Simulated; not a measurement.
H2O: single-point calculation

- system: H2O
- method: RHF-CCSD(T), frozen core/def2-QZVPP

The geometry comes from this level: PBE0-D4/def2-TZVP.

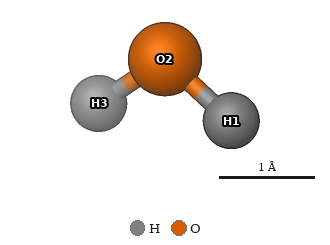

*The input geometry (ball-and-stick view, seen at an oblique angle; atoms are numbered from 1 in the order of the input).*

**Input**
```yaml
crystal:
  periodic: [false, false, false]
  atoms:
    - {symbol: H, position_ang: [1.100840, -1.042933, 0.712032]}
    - {symbol: O, position_ang: [1.197380, -0.478567, 1.482078]}
    - {symbol: H, position_ang: [2.118080, -0.208186, 1.479004]}
basis:
  gaussian: {orbitals: "def2-QZVPP.json"}
correlation: {method: ccsd_t}
```

**The program's output**
```
Functional definition: HF
  name "HF"
  cite "Fock, Z. Phys. 61, 126 (1930) doi:10.1007/BF01340294"
  parent pbe
  exchange = exact_x
  correlation = 0
716 factors; integrals over basis functions are off by at most 1.8e-3 eV
mean field evaluation 1: about -2068.0309 eV, gradient 3.3e1 eV
mean field evaluation 2: about -2068.0309 eV, gradient 3.3e1 eV
mean field evaluation 4: about -2069.8709 eV, gradient 1.4e0 eV
mean field evaluation 8: about -2069.8783 eV, gradient 3.6e-5 eV
mean field evaluation 16: about -2069.8778 eV, gradient 3.3e-1 eV
mean field -2069.87833182 eV, -76.0666256803 hartree, gradient 2.2e-6 eV, S^2 0.000000; 0 other end points of the search recorded, 0 dependent functions left out
1 core orbitals not correlated: weight in the atoms' cores, before any rotation towards them, 1.000 or more for the frozen orbitals, at most 0.000 for the correlated occupied ones
reference -2069.87833182 eV, -76.0666256803 hartree; 4, 4 occupied and 112, 112 virtual orbitals, 716 factors
second order -7.69257500 eV of doubles, -0.00000000 eV of singles
cycle   1  -7.60719957 eV  change    8.5e-2 eV  update   4.4e-2
cycle   2  -7.74714339 eV  change   -1.4e-1 eV  update   1.2e-2
cycle   3  -7.77554476 eV  change   -2.8e-2 eV  update   4.8e-3
cycle   4  -7.77269524 eV  change    2.8e-3 eV  update   8.7e-4
cycle   5  -7.77289188 eV  change   -2.0e-4 eV  update   3.1e-4
cycle   6  -7.77298169 eV  change   -9.0e-5 eV  update   6.7e-5
cycle   7  -7.77295314 eV  change    2.9e-5 eV  update   2.2e-5
cycle   8  -7.77295695 eV  change   -3.8e-6 eV  update   7.7e-6
```

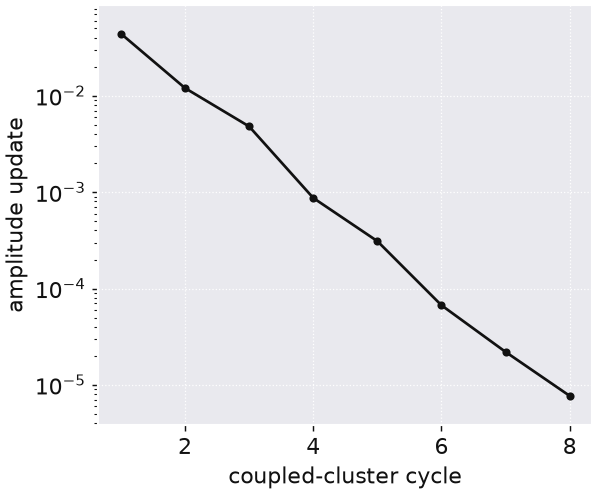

*Convergence of the coupled-cluster equations: amplitude update against the coupled-cluster cycle.*

The residual falls at every step.

```
perturbative correction -0.24752999 eV, -0.0090965593 hartree
Total energy: -2077.89881875 eV, -76.3613731387 hartree
```

**Summary**

```csv
quantity,value
outcome,converged
total energy,−2077.8988 eV
mean-field energy,−2069.8783 eV
CCSD correlation,−7.7730 eV
(T) correction,−0.2475 eV
T1 diagnostic,0.008
SCF solution under orbital rotations,stable
hardware,"4 CPU threads, shared host"
wall time,0.9 s (CPU time 2.8 s)
peak memory,0.42 GiB
```
